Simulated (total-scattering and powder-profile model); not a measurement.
# How small particles of Ru₂B₃ scatter

Ru₂B₃ in the hexagonal space group P6₃/mmc, with a = 2.905 Å and c = 12.812 Å. The scattering of X-rays by spheres cut from this crystal, 1, 1.2 and 2 nm across, was summed over all pairs of atoms (Debye's formula). The particles keep the crystal's positions; real surfaces would relax.

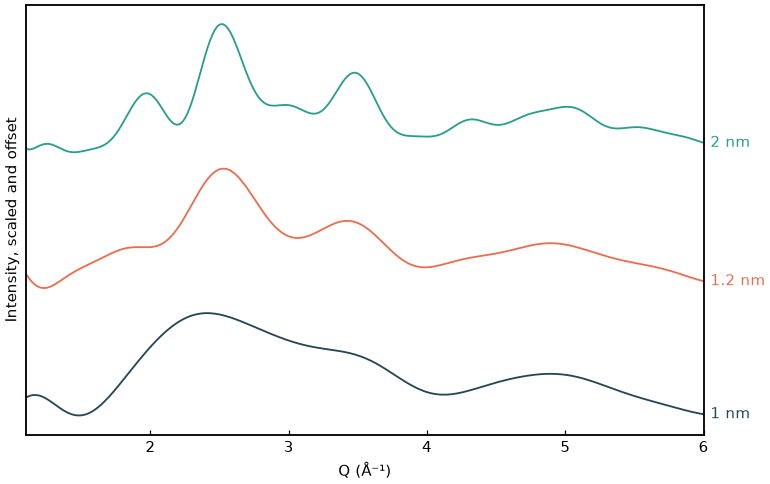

The strongest peak of the largest particle stands at 2.52 Å⁻¹. Its width at half height, counted from the valleys beside it, shrinks from 0.49 Å⁻¹ at 1.2 nm to 0.32 Å⁻¹ at 2 nm. A sphere of diameter D gives peaks about 7/D wide, 0.35 Å⁻¹ for 2 nm. The smallest particle has only 56 atoms, the largest 440. With so few, the lines of the crystal become broad humps.

Values given without a source come from calculations.

Measured cost of a run of the study that this comes from (pymatgen, X-ray powder pattern, B3Ru2): 1.2 s on 1 thread of Arm Neoverse V2, shared host.
